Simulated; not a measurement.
## O_i (4-fold void) (0) in a 80-atom cell of In2O3 (R-3c)

Aim: the structure, spin and electronic states of O_i (4-fold void) in In2O3 (R-3c) with charge 0. The model is a cell of 80 host atoms with 1 O put in.

Program: an electronic-structure code. Level of theory: plane-wave PAW DFT, r2SCAN; relaxation and single points of a defect supercell. Results are calculated unless marked as measured.

**1. Set-up**

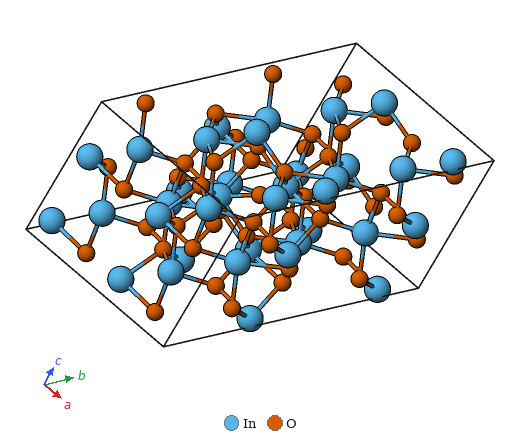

The cell as given, from a free direction (indium blue, oxygen orange). Some periodic images of atoms are drawn too.

The cell holds 81 atoms: 32 In and 49 O. Its edges and angles: a = 11.607 Å, b = 11.607 Å, c = 11.607 Å, α = 56.7°, β = 56.7°, γ = 56.7°. It derives from In2O3 (space group R-3c). Nearest the centre at fractional (0.233, 0.310, 0.176): O81 at 0.00 Å, O9 at 1.93 Å, O5 at 1.93 Å, O6 at 1.93 Å, In3 at 1.93 Å, In1 at 2.49 Å, In24 at 2.53 Å, In12 at 2.69 Å.

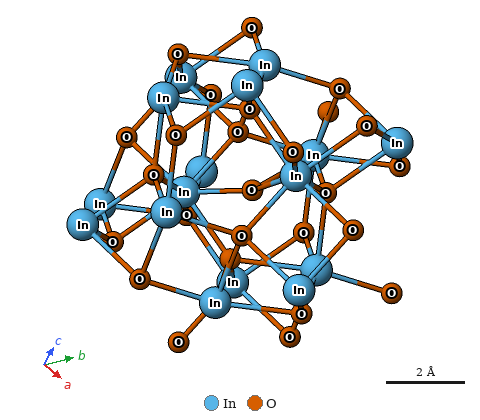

The atoms within 5 Å of the centre.

Known beforehand: the electronic dielectric constant, (5.22, 5.22, 4.98), and the static one, (12.14, 12.14, 15.15), computed on the host (DFPT, PBEsol, on the r2SCAN cell), and a cell off the functional's own equilibrium shifts the ionic part.

The cell's shortest repeat is 11.0 Å.

**2. Relaxing the atoms, r2SCAN**

Each atom starts 0.05 Å or so off its site in a random direction. Forces are taken at one point at (¼, ¼, ¼).

File q0.relax/input.yaml:

```yaml
crystal:
  lattice:
    - [5.50869548, 3.18044685, 9.70899349]
    - [-5.50869548, 3.18044685, 9.70899349]
    - [0.0, -6.36089361, 9.70899352]
  atoms:
    - { symbol: In, position: [0.32146711, 0.32146711, 0.32146711] }
    - { symbol: In, position: [0.42853289, 0.42853289, 0.42853289] }
    - { symbol: In, position: [0.17853289, 0.17853289, 0.17853289] }
    - { symbol: In, position: [0.07146711, 0.07146711, 0.07146711] }
    - { symbol: O, position: [0.02329444, 0.375, 0.22670556] }
    - { symbol: O, position: [0.375, 0.22670556, 0.02329444] }
    - { symbol: O, position: [0.22670556, 0.02329444, 0.375] }
    - { symbol: O, position: [0.47670556, 0.125, 0.27329444] }
    - { symbol: O, position: [0.27329444, 0.47670556, 0.125] }
    - { symbol: O, position: [0.125, 0.27329444, 0.47670556] }
    - { symbol: In, position: [0.32146711, 0.32146711, 0.82146711] }
    - { symbol: In, position: [0.42853289, 0.42853289, 0.92853289] }
    - { symbol: In, position: [0.17853289, 0.17853289, 0.67853289] }
    - { symbol: In, position: [0.07146711, 0.07146711, 0.57146711] }
    - { symbol: O, position: [0.02329444, 0.375, 0.72670556] }
    - { symbol: O, position: [0.375, 0.22670556, 0.52329444] }
    - { symbol: O, position: [0.22670556, 0.02329444, 0.875] }
    - { symbol: O, position: [0.47670556, 0.125, 0.77329444] }
    - { symbol: O, position: [0.27329444, 0.47670556, 0.625] }
    - { symbol: O, position: [0.125, 0.27329444, 0.97670556] }
    - { symbol: In, position: [0.32146711, 0.82146711, 0.32146711] }
    - { symbol: In, position: [0.42853289, 0.92853289, 0.42853289] }
    - { symbol: In, position: [0.17853289, 0.67853289, 0.17853289] }
    - { symbol: In, position: [0.07146711, 0.57146711, 0.07146711] }
    - { symbol: O, position: [0.02329444, 0.875, 0.22670556] }
    - { symbol: O, position: [0.375, 0.72670556, 0.02329444] }
    - { symbol: O, position: [0.22670556, 0.52329444, 0.375] }
    - { symbol: O, position: [0.47670556, 0.625, 0.27329444] }
    - { symbol: O, position: [0.27329444, 0.97670556, 0.125] }
    - { symbol: O, position: [0.125, 0.77329444, 0.47670556] }
    - { symbol: In, position: [0.32146711, 0.82146711, 0.82146711] }
    - { symbol: In, position: [0.42853289, 0.92853289, 0.92853289] }
    - { symbol: In, position: [0.17853289, 0.67853289, 0.67853289] }
    - { symbol: In, position: [0.07146711, 0.57146711, 0.57146711] }
    - { symbol: O, position: [0.02329444, 0.875, 0.72670556] }
    - { symbol: O, position: [0.375, 0.72670556, 0.52329444] }
    - { symbol: O, position: [0.22670556, 0.52329444, 0.875] }
    - { symbol: O, position: [0.47670556, 0.625, 0.77329444] }
    - { symbol: O, position: [0.27329444, 0.97670556, 0.625] }
    - { symbol: O, position: [0.125, 0.77329444, 0.97670556] }
    - { symbol: In, position: [0.82146711, 0.32146711, 0.32146711] }
    - { symbol: In, position: [0.92853289, 0.42853289, 0.42853289] }
    - { symbol: In, position: [0.67853289, 0.17853289, 0.17853289] }
    - { symbol: In, position: [0.57146711, 0.07146711, 0.07146711] }
    - { symbol: O, position: [0.52329444, 0.375, 0.22670556] }
    - { symbol: O, position: [0.875, 0.22670556, 0.02329444] }
    - { symbol: O, position: [0.72670556, 0.02329444, 0.375] }
    - { symbol: O, position: [0.97670556, 0.125, 0.27329444] }
    - { symbol: O, position: [0.77329444, 0.47670556, 0.125] }
    - { symbol: O, position: [0.625, 0.27329444, 0.47670556] }
    - { symbol: In, position: [0.82146711, 0.32146711, 0.82146711] }
    - { symbol: In, position: [0.92853289, 0.42853289, 0.92853289] }
    - { symbol: In, position: [0.67853289, 0.17853289, 0.67853289] }
    - { symbol: In, position: [0.57146711, 0.07146711, 0.57146711] }
    - { symbol: O, position: [0.52329444, 0.375, 0.72670556] }
    - { symbol: O, position: [0.875, 0.22670556, 0.52329444] }
    - { symbol: O, position: [0.72670556, 0.02329444, 0.875] }
    - { symbol: O, position: [0.97670556, 0.125, 0.77329444] }
    - { symbol: O, position: [0.77329444, 0.47670556, 0.625] }
    - { symbol: O, position: [0.625, 0.27329444, 0.97670556] }
    - { symbol: In, position: [0.82146711, 0.82146711, 0.32146711] }
    - { symbol: In, position: [0.92853289, 0.92853289, 0.42853289] }
    - { symbol: In, position: [0.67853289, 0.67853289, 0.17853289] }
    - { symbol: In, position: [0.57146711, 0.57146711, 0.07146711] }
    - { symbol: O, position: [0.52329444, 0.875, 0.22670556] }
    - { symbol: O, position: [0.875, 0.72670556, 0.02329444] }
    - { symbol: O, position: [0.72670556, 0.52329444, 0.375] }
    - { symbol: O, position: [0.97670556, 0.625, 0.27329444] }
    - { symbol: O, position: [0.77329444, 0.97670556, 0.125] }
    - { symbol: O, position: [0.625, 0.77329444, 0.47670556] }
    - { symbol: In, position: [0.82146711, 0.82146711, 0.82146711] }
    - { symbol: In, position: [0.92853289, 0.92853289, 0.92853289] }
    - { symbol: In, position: [0.67853289, 0.67853289, 0.67853289] }
    - { symbol: In, position: [0.57146711, 0.57146711, 0.57146711] }
    - { symbol: O, position: [0.52329444, 0.875, 0.72670556] }
    - { symbol: O, position: [0.875, 0.72670556, 0.52329444] }
    - { symbol: O, position: [0.72670556, 0.52329444, 0.875] }
    - { symbol: O, position: [0.97670556, 0.625, 0.77329444] }
    - { symbol: O, position: [0.77329444, 0.97670556, 0.625] }
    - { symbol: O, position: [0.625, 0.77329444, 0.97670556] }
    - { symbol: O, position: [0.232823, 0.310221, 0.176441] }
  host:
    repeats: [2, 2, 2]
    atoms:
      - { symbol: In, position: [0.64293421, 0.64293421, 0.64293421] }
      - { symbol: In, position: [0.85706579, 0.85706579, 0.85706579] }
      # ... 8 more atoms of the perfect host
basis:
  ecutwfc: 500
  xc_grid: 2
hamiltonian:
  xc: r2scan
  pseudopotentials: { kind: paw, paw: { folder: soft_1 } }
kpoints:
  mp_grid: { grid: [1, 1, 1], shift: [0.25, 0.25, 0.25] }
scf:
  occupations: { method: fixed }
  max_iter: 100
output:
  forces: true
  charged_corrections:
    epsilon: [5.22, 5.22, 4.98]
    static_epsilon: [12.14, 12.14, 15.15]
    defect_position: [0.232823, 0.310221, 0.176441]
relax:
  f_tol: 0.02
  max_steps: 80
  random_displacement: { amplitude: 0.05, seed: 6134 }
checkpoint:
  write: "../q0.relax.run"
  compress: false
  write_wavefunctions: true
  write_every: 100000
```

Started as:

```sh
> dft run input.yaml --threads 10 --pin off --max-ram 37683MiB --backend cuda --events-out ev --progress --plain --runs-dir out
```

Numbers of over 12 decimals in the logs are rounded to 6 here.

Log:

```text
[... repeated set-up lines and file paths are left out, and long positions are rounded to six places ...]
Engine: dft, x86_64-unknown-linux-gnu
Pseudopotentials: kind: paw
Pseudopotential: In, paw, valence charge 13, recommended cutoff 500 eV (meta_gga), soft_1/In.paw
Pseudopotential: O, paw, valence charge 6, recommended cutoff 500 eV (meta_gga), soft_1/O.paw
Functional definition: r2SCAN
  parameter k0 = 0.174
  parameter k1 = 0.065
  parameter a1 = 4.9479
  exchange = r2scan_x(k0 = k0, k1 = k1, a1 = a1)
  correlation = r2scan_c
device memory: the entry about to start is reckoned to put 5.9 GiB on a device that reports 78.6 GiB free
GPU FFT provider: cuFFT
GPU libraries: cuBLAS 13.8.2, cuFFT 12.4.0, cuSOLVER 12.3.4
Crystal: 81 atoms, lattice volume = 1020.616 Å³
Basis set: ecut = 500 eV, 25859 PW (Γ), exchange–correlation on 180×180×180 points (8 copies of the dense FFT grid, shifted against one another)
Bands: 436, of which v1, the nominal top of the filled ones, is band 355 counted from 1 (354 counted from 0)
Symmetry: 1 space group operations
k-points: 1
Non-local potential: In, projectors of the file, l = 0: 2, l = 1: 2, l = 2: 2, l = 3: 1
Non-local potential: O, projectors of the file, l = 0: 2, l = 1: 2, l = 2: 1
PAW form: soft (Blöchl's): semilocal exchange-correlation on the pseudo side does not see the compensation charge
PAW frozen core: In, regenerated for the run's functional (the file was generated under x = pbe(κ = 0.804, μ = 0.219515), c = pbe(β = 0.066725))
PAW frozen core: O, regenerated for the run's functional (the file was generated under x = pbe(κ = 0.804, μ = 0.219515), c = pbe(β = 0.066725))
PAW one-centre angular grid: In, 590 points (default); XC on 160 Gauss nodes
PAW one-centre angular grid: O, 302 points (default); XC on 160 Gauss nodes
Initial density: superposition of atomic densities (chi_scale 0.1, normalization cell, long waves kept (reshape's long-wave potential 0.29 eV rms))
Initial wavefunctions: pseudopotential atomic-orbital guess
GPU buffer pool allocated for 729000 grid points (all kernels)
GPU transforms: local potential and band sums: pruned to the plane-wave sphere, on 90×90×90
Functional: x = r2scan, c = r2scan; τ floored in thin density (d = 2e-4 eV/Å³)
SCF iter   1: F=—  HF=-207461.322249 eV  |F-HF|=—  |Δ(HF+E_count)|=         —  Δρ=8.35e-2  dr2=7.53e1  dr2_τ=4.44e0  ethr=3.10e-3  ⟨swp⟩=5.0  Hψ=1260  notcnv=0  defer=79
preconditioner: auto → Resta (q_TF=auto, 2.568 Å⁻¹)  ε∞=4.0  [insulator: Δε(μ)=0.779 eV  Ē_g=17.768 eV  n_scr=294 (ndim 8)  ℏωp=31.0 eV  f_vac=0.000  ε∞_Penn≈4.0]
SCF iter   2: F=—  HF=-207455.805798 eV  |F-HF|=—  |Δ(HF+E_count)|=    5.52e0  Δρ=5.78e-2  dr2=2.85e1  dr2_τ=2.96e0  ethr=3.10e-3  ⟨swp⟩=4.0  Hψ=982  notcnv=0  defer=79
SCF iter   3: F=—  HF=-207452.688528 eV  |F-HF|=—  |Δ(HF+E_count)|=    3.12e0  Δρ=2.97e-2  dr2=7.04e0  dr2_τ=8.23e-1  ethr=3.10e-3  ⟨swp⟩=4.0  Hψ=837  notcnv=0  defer=79
SCF iter   4: F=—  HF=-207452.136686 eV  |F-HF|=—  |Δ(HF+E_count)|=   5.52e-1  Δρ=1.04e-2  dr2=9.31e-1  dr2_τ=1.30e-1  ethr=9.91e-4  ⟨swp⟩=3.0  Hψ=832  notcnv=0  defer=79
SCF iter   5: F=—  HF=-207452.068730 eV  |F-HF|=—  |Δ(HF+E_count)|=   6.80e-2  Δρ=4.72e-3  dr2=1.86e-1  dr2_τ=1.90e-2  ethr=1.31e-4  ⟨swp⟩=3.0  Hψ=832  notcnv=0  defer=79
SCF iter   6: F=—  HF=-207452.086887 eV  |F-HF|=—  |Δ(HF+E_count)|=   1.82e-2  Δρ=2.75e-3  dr2=7.02e-2  dr2_τ=6.06e-3  ethr=2.62e-5  ⟨swp⟩=3.0  Hψ=719  notcnv=0  defer=79
SCF iter   7: F=—  HF=-207452.086600 eV  |F-HF|=—  |Δ(HF+E_count)|=   2.87e-4  Δρ=1.05e-3  dr2=1.13e-2  dr2_τ=9.79e-4  ethr=9.89e-6  ⟨swp⟩=3.0  Hψ=719  notcnv=0  defer=79
SCF iter   8: F=—  HF=-207452.089702 eV  |F-HF|=—  |Δ(HF+E_count)|=   3.10e-3  Δρ=4.20e-4  dr2=1.62e-3  dr2_τ=1.52e-4  ethr=1.59e-6  ⟨swp⟩=2.0  Hψ=718  notcnv=0  defer=79
SCF iter   9: F=—  HF=-207452.085220 eV  |F-HF|=—  |Δ(HF+E_count)|=   4.48e-3  Δρ=1.33e-4  dr2=1.58e-4  dr2_τ=1.55e-5  ethr=2.28e-7  ⟨swp⟩=2.0  Hψ=792  notcnv=0  defer=76
SCF iter  10: F=—  HF=-207452.085251 eV  |F-HF|=—  |Δ(HF+E_count)|=   3.03e-5  Δρ=5.36e-5  dr2=2.67e-5  dr2_τ=2.70e-6  ethr=2.22e-8  ⟨swp⟩=2.0  Hψ=716  notcnv=0  defer=76
SCF iter  11: F=—  HF=-207452.085255 eV  |F-HF|=—  |Δ(HF+E_count)|=   3.84e-6  Δρ=3.34e-5  dr2=1.02e-5  dr2_τ=1.34e-6  ethr=1.41e-9  ⟨swp⟩=4.0  Hψ=1296  notcnv=0
SCF iter  12: F=-207452.085254 eV  HF=-207452.085254 eV  |F-HF|=1.20e-7  |Δ(HF+E_count)|=   5.08e-7  Δρ=8.02e-6  dr2=5.33e-7  dr2_τ=4.44e-8  ethr=1.41e-9  ⟨swp⟩=4.0  Hψ=1152  notcnv=0
SCF 1 converged in 12 iterations: F = -207452.085254 eV  dr2 = 5.33e-7
  greatest PAW one-centre occupation: 0.990 electrons in one spin orbital (limit 2), on the In atom at site 23 (counted from 0), in its partial waves of l = 2
relax step   1: F+E_penalty+E_count = -207452.08525417 eV  Δ(F+E_penalty+E_count) = +0.000e0 eV  max|allowed force component| = 5.090e0 eV/Å  Δτ_max = 0.0000 Å  (12 SCF iters, dr2 threshold 1.00e-5 eV, accepted)
[... the SCF cycles and remarks between the steps are left out from here to the last step ...]
relax step   2: F+E_penalty+E_count = -207454.78231840 eV  Δ(F+E_penalty+E_count) = -2.697e0 eV  max|allowed force component| = 1.987e0 eV/Å  Δτ_max = 0.1998 Å  (7 SCF iters, dr2 threshold 1.00e-4 eV, accepted)
relax step   3: F+E_penalty+E_count = -207455.79451280 eV  Δ(F+E_penalty+E_count) = -1.012e0 eV  max|allowed force component| = 1.899e0 eV/Å  Δτ_max = 0.2000 Å  (7 SCF iters, dr2 threshold 1.00e-4 eV, accepted)
relax step   4: F+E_penalty+E_count = -207456.38124438 eV  Δ(F+E_penalty+E_count) = -5.867e-1 eV  max|allowed force component| = 1.165e0 eV/Å  Δτ_max = 0.1949 Å  (6 SCF iters, dr2 threshold 1.00e-4 eV, accepted)
relax step   5: F+E_penalty+E_count = -207456.68787939 eV  Δ(F+E_penalty+E_count) = -3.066e-1 eV  max|allowed force component| = 6.874e-1 eV/Å  Δτ_max = 0.2000 Å  (6 SCF iters, dr2 threshold 1.00e-4 eV, accepted)
relax step   6: F+E_penalty+E_count = -207456.80962945 eV  Δ(F+E_penalty+E_count) = -1.218e-1 eV  max|allowed force component| = 2.117e-1 eV/Å  Δτ_max = 0.2000 Å  (6 SCF iters, dr2 threshold 1.00e-4 eV, accepted)
relax step   7: F+E_penalty+E_count = -207456.83277713 eV  Δ(F+E_penalty+E_count) = -2.315e-2 eV  max|allowed force component| = 1.364e-1 eV/Å  Δτ_max = 0.1690 Å  (7 SCF iters, dr2 threshold 4.25e-6 eV, accepted)
relax step   8: F+E_penalty+E_count = -207456.88279986 eV  Δ(F+E_penalty+E_count) = -5.002e-2 eV  max|allowed force component| = 1.016e0 eV/Å  Δτ_max = 0.1957 Å  (8 SCF iters, dr2 threshold 1.76e-6 eV, accepted)
relax step   9: F+E_penalty+E_count = -207456.98027016 eV  Δ(F+E_penalty+E_count) = -9.747e-2 eV  max|allowed force component| = 1.084e0 eV/Å  Δτ_max = 0.1955 Å  (6 SCF iters, dr2 threshold 1.00e-4 eV, accepted)
relax step  10: F+E_penalty+E_count = -207457.18798832 eV  Δ(F+E_penalty+E_count) = -2.077e-1 eV  max|allowed force component| = 1.931e-1 eV/Å  Δτ_max = 0.2000 Å  (6 SCF iters, dr2 threshold 1.00e-4 eV, accepted)
relax step  11: F+E_penalty+E_count = -207457.19357208 eV  Δ(F+E_penalty+E_count) = -5.584e-3 eV  max|allowed force component| = 5.882e-2 eV/Å  Δτ_max = 0.0384 Å  (7 SCF iters, dr2 threshold 2.33e-6 eV, accepted)
SCF iter   1: F=—  HF=-207457.187738 eV  |F-HF|=—  |Δ(HF+E_count)|=         —  Δρ=1.17e-3  dr2=4.40e-3  dr2_τ=1.32e-2  ethr=4.66e-6  ⟨swp⟩=4.0  Hψ=979  notcnv=0  defer=79
SCF iter   2: F=—  HF=-207457.190572 eV  |F-HF|=—  |Δ(HF+E_count)|=   2.83e-3  Δρ=5.76e-4  dr2=8.53e-4  dr2_τ=1.89e-4  ethr=6.19e-7  ⟨swp⟩=2.0  Hψ=831  notcnv=0  defer=79
SCF iter   3: F=—  HF=-207457.193532 eV  |F-HF|=—  |Δ(HF+E_count)|=   2.96e-3  Δρ=2.68e-4  dr2=1.64e-4  dr2_τ=3.04e-5  ethr=1.20e-7  ⟨swp⟩=2.0  Hψ=715  notcnv=0  defer=77
SCF iter   4: F=—  HF=-207457.190900 eV  |F-HF|=—  |Δ(HF+E_count)|=   2.63e-3  Δρ=4.22e-5  dr2=8.61e-6  dr2_τ=8.66e-7  ethr=2.31e-8  ⟨swp⟩=2.0  Hψ=715  notcnv=0  defer=76
SCF iter   5: F=—  HF=-207457.194044 eV  |F-HF|=—  |Δ(HF+E_count)|=   3.14e-3  Δρ=1.24e-5  dr2=1.24e-6  dr2_τ=1.40e-7  ethr=1.21e-9  ⟨swp⟩=2.0  Hψ=715  notcnv=0  defer=76
SCF iter   6: F=—  HF=-207457.194044 eV  |F-HF|=—  |Δ(HF+E_count)|=   2.67e-8  Δρ=4.87e-6  dr2=2.03e-7  dr2_τ=2.48e-8  ethr=1.75e-10  ⟨swp⟩=2.0  Hψ=715  notcnv=0  defer=76
SCF iter   7: F=-207457.194044 eV  HF=-207457.194044 eV  |F-HF|=7.86e-10  |Δ(HF+E_count)|=   2.11e-8  Δρ=1.84e-6  dr2=2.30e-8  dr2_τ=2.74e-9  ethr=1.41e-11  ⟨swp⟩=4.0  Hψ=1272  notcnv=0
SCF 12 converged in 7 iterations: F = -207457.194044 eV  dr2 = 2.30e-8
relax step  12: F+E_penalty+E_count = -207457.19404392 eV  Δ(F+E_penalty+E_count) = -4.718e-4 eV  max|allowed force component| = 1.523e-2 eV/Å  Δτ_max = 0.0129 Å  (7 SCF iters, accepted)
NSCF: frozen V_eff on 1 k-points
the band table was solved once a step of the walk had ended and its energy, with any forces and stress, was formed, with the checks that follow a solve (2121 applications of the Hamiltonian). They found nothing against the state; [...]
iter 1 solved again at ethr=3.30e-12 eV; its pass at ethr=3.10e-3 eV (dr2=2.34e-8 eV) is discarded
SCF iter   1: F=—  HF=-207457.194044 eV  |F-HF|=—  |Δ(HF+E_count)|=         —  Δρ=1.84e-6  dr2=2.30e-8  dr2_τ=2.74e-9  ethr=3.30e-12  ⟨swp⟩=2.0  Hψ=1567  notcnv=0
SCF iter   2: F=-207457.194044 eV  HF=-207457.194044 eV  |F-HF|=2.85e-9  |Δ(HF+E_count)|=   4.31e-9  Δρ=9.13e-7  dr2=6.29e-9  dr2_τ=5.71e-10  ethr=3.24e-12  ⟨swp⟩=3.0  Hψ=1150  notcnv=0
SCF 13 converged in 2 iterations: F = -207457.194044 eV  dr2 = 6.29e-9
NSCF: frozen V_eff on 1 k-points
the band table was solved once a step of the walk had ended and its energy, with any forces and stress, was formed, with the checks that follow a solve (1588 applications of the Hamiltonian). They found nothing against the state; [...]
SCF converged after 2 iterations
Free energy (F): -207457.194044 eV
Harris-Foulkes:  -207457.194044 eV  (|F-HF|=2.85e-9)
Internal energy: -207457.194044 eV  (E = F + TS)
E sigma→0 (E₀):  -207457.194044 eV
Fermi energy:    9.003531 eV
--- Per-component energies (eV) ---
  E_band       = -163.585048
  E_kinetic    = 15382.881464
  E_local      = -45203.948330  (includes V_loc(G=0)·N_el)
  E_nonlocal   = 13115.844930
  E_hartree    = 17803.297399
  E_xc         = -7634.333127
  E_vxc        = -7950.286777  (∫ρ·V_xc dr)
  E_paw        = -143784.886608  (= ΣΔE_a)
  E_vpaw       = -11626.807655  (= ΣTr[D̂ρ^β])
  E_aug_tail   = 0.010003  (compensation charges beyond the density's cutoff)
  E_vtau       = 512.126783  (kinetic-family band-sum trace: ∫τ·v_τ [+ j·A + Jᵃ·Aᵃ] dr)
  E_ewald      = -57165.392246
  E_core_change = 29.332471  (= ΣΔE_core)
  E_smearing   = -0.000000  (= −TS)
  E_closure    = -0.000000  (closes the sum)
  Σ components = -207457.194044   (vs F -207457.194044, Δ=0.00e0)
--- Forces (eV/Å), atoms counted from 1 ---
  atom   1  In     0.00197485     0.00593310     0.00504140
  atom   2  In    -0.00023732     0.00347645     0.00263832
  atom   3  In    -0.01104592     0.00412925    -0.00685774
  [... 1 atom left out ...]
  atom   5  O      0.01132401    -0.00603467     0.00628645
  atom   6  O      0.00460371     0.00306222     0.00418051
  [... 1 atom left out ...]
  atom   8  O      0.00181069    -0.00089792     0.00163550
  atom   9  O      0.00009987    -0.00188649     0.00006626
  atom  10  O      0.00193759    -0.00061499     0.00288662
  [... 1 atom left out ...]
  atom  12  In    -0.00257119    -0.00504387    -0.00238974
  [... 11 atoms left out ...]
  atom  24  In    -0.00221942    -0.00192955    -0.01063188
  [... 56 atoms left out ...]
  atom  81  O      0.00032249    -0.00189459    -0.00246614
  max |Σ_I F_I| component: 1.23e-3 eV/Å
--- Band table (eV) ---
  k-point 0: bands = ["-13.0011", "-9.8751", "-9.6075", "-9.5300", [... 428 left out ...] "19.7823", "19.9217", "19.9895", "20.0601"]
--- Relaxed structure (12 steps of the walk, 12 accepted, 0 SCFs on fresh bases) ---
  F+E_penalty+E_count = -207457.19404392 eV   max|allowed force component| = 1.523e-2 eV/Å
  atoms:
    - { symbol: In, position: [0.320832, 0.322692, 0.319223] }
    - { symbol: In, position: [0.428385, 0.427223, 0.428420] }
    - { symbol: In, position: [0.190046, 0.164268, 0.174479] }
    [... 1 atom left out ...]
    - { symbol: O, position: [-0.006922, 0.413143, 0.166195] }
    - { symbol: O, position: [0.379756, 0.224094, 0.020309] }
    [... 1 atom left out ...]
    - { symbol: O, position: [0.476429, 0.125189, 0.272872] }
    - { symbol: O, position: [0.280215, 0.484026, 0.118680] }
    - { symbol: O, position: [0.127192, 0.273110, 0.483523] }
    [... 1 atom left out ...]
    - { symbol: In, position: [0.432911, 0.427431, 0.926936] }
    [... 11 atoms left out ...]
    - { symbol: In, position: [0.078036, 0.584296, 0.062414] }
    [... 56 atoms left out ...]
    - { symbol: O, position: [0.085918, 0.336120, 0.258584] }
```

It took 16 s on 1 × NVIDIA H100 80GB HBM3 with 10 threads of AMD EPYC 7R13 (Zen 3), shared host; peak memory 2.1 GiB; 34 s of CPU time.

(Part 1 of 2 ends here.)

[Logs are printed without paths, hosts, clocks, repeated set-up lines and the standing remarks that a program may print on its own settings, such as how far it seeks lower states.]

[Hosts, paths, dates, database ids (printed as entryN), source tags and the programs' standing remarks are cut or masked in the printed files.]

[A defect's name tells the site on which it was built; relaxed atoms can leave that site.]

[For some hosts the program warned that the k-mesh of the response run may be too coarse for force constants and the static dielectric constant; such warnings are not shown here.]
